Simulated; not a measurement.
# Formation energy of Te_O in BiPO₄

Te on an O site (Te_O) in BiPO₄ (P2₁/m), in a supercell of 72 atoms. The total energies were computed with r²SCAN, at geometries from PBEsol. Formation energies are given with chemical potentials of the pure elements. For O that is the O-rich limit. Other conditions shift all charge states alike, by an amount that depends on the compounds of Te too. The solid line is the lowest formation energy, dotted lines continue each charge state, and the slope is the charge.

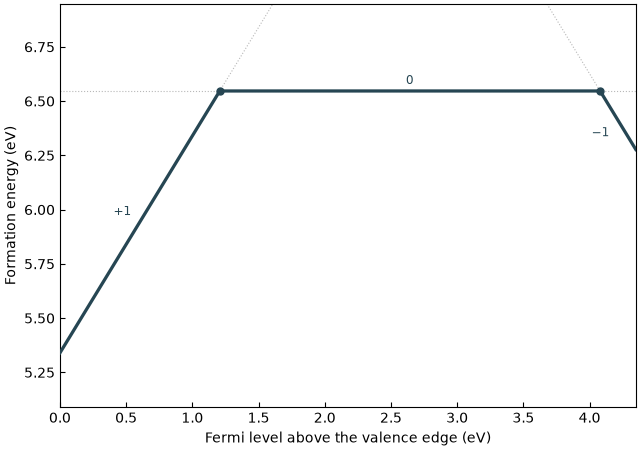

**Which charge state is the lowest with the Fermi level 3.5 eV above the valence edge, and what does the defect cost there?** 0, at 6.55 eV.

**Where is the level ε(0/−1)?** 4.08 eV above the valence edge, which is 0.27 eV below the conduction edge.

**Does it act as a donor or an acceptor when the Fermi level is in the middle of the gap?** Neither: it is neutral there.

Charge states from +1 to −1 were run. Charged states carry corrections for the periodic images and the potential's zero, of up to 0.43 eV. The gap is 4.35 eV in r²SCAN, as a rule still less than the measured one. Te is taken from the pure element. If one of its compounds is more stable under these conditions, the defect costs more, by the same amount in every charge state. The host's structure is taken as given; whether BiPO₄ has it at room conditions isn't tested.

Wall times in the study that this comes from, which may hold more runs than are used here, all on 4 threads of Arm Neoverse V2, shared host:

| run | level | formula | atoms | charge | k-mesh | cutoff | wall time |
| --- | --- | --- | --- | --- | --- | --- | --- |
| SCF and fields at the nuclei | r2SCAN, spin-polarised | Bi12TeP12O47 | 72 | -1 | 1×1×1 | 500 eV | 2.4 min |
| SCF | r2SCAN | Bi12TeP12O47 | 72 | 0 | 1×1×1 | 500 eV | 46 s |
| SCF and fields at the nuclei | r2SCAN, spin-polarised | Bi12TeP12O47 | 72 | +1 | 1×1×1 | 500 eV | 2.1 min |
| SCF | r2SCAN | BiPO4 | 36 | 0 | 1×1×2 | 500 eV | 13 s |
| SCF and bands | r2SCAN | BiPO4 | 12 | 0 | 6×4×6 | 500 eV | 94 s |
| place-levels (post-processing) | r2SCAN | Bi12TeP12O47 | 72 | 0 | – | – | 0.19 s |

Each time is that of one step. Some steps read the files of earlier runs, which need not all be listed here.
